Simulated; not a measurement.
# SO₂: the ¹⁷O central transition at 7.05 and 14.1 T

SO₂ in the orthorhombic space group Aea2. The field gradients at the nuclei come from a PBE calculation by the program. ¹⁷O has spin 5/2. Drawn is its central transition under fast spinning, to second order in the quadrupolar coupling, with 5.3 ppm of broadening; dotted lines mark the isotropic shift.

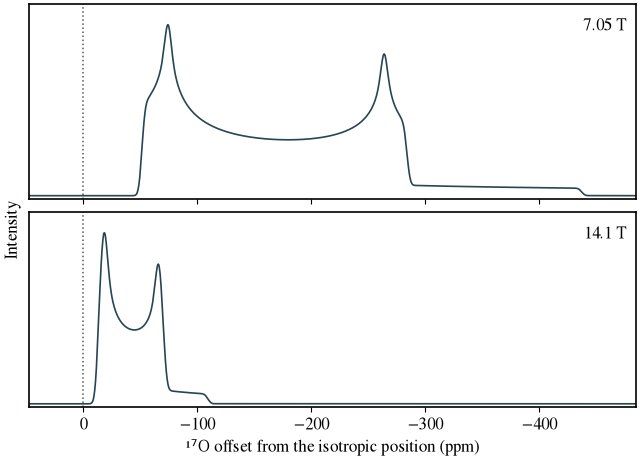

| site | neighbours | atoms in the computed cell | C_Q (MHz) | η |
| --- | --- | --- | --- | --- |
| O | one S at 1.46 Å | 4 | 6.95 | 0.09 |

The steps and horns of the line aren't separate sites; they belong to crystallites turned differently against the field. The second-order effect pulls the line to the right of its isotropic position, the centre of gravity of O by 175.1 ppm at 7.05 T and by 43.8 ppm at 14.1 T. In ppm it falls with the square of the field, so the line also narrows by the same factor, 4.0.

Cost of the run (SCF and fields at the nuclei, PBE, SO2, 6 atoms, k-mesh 3×4×4, cutoff 420 eV): 2.4 s of wall time on 2 threads of Arm Neoverse V2, shared host.
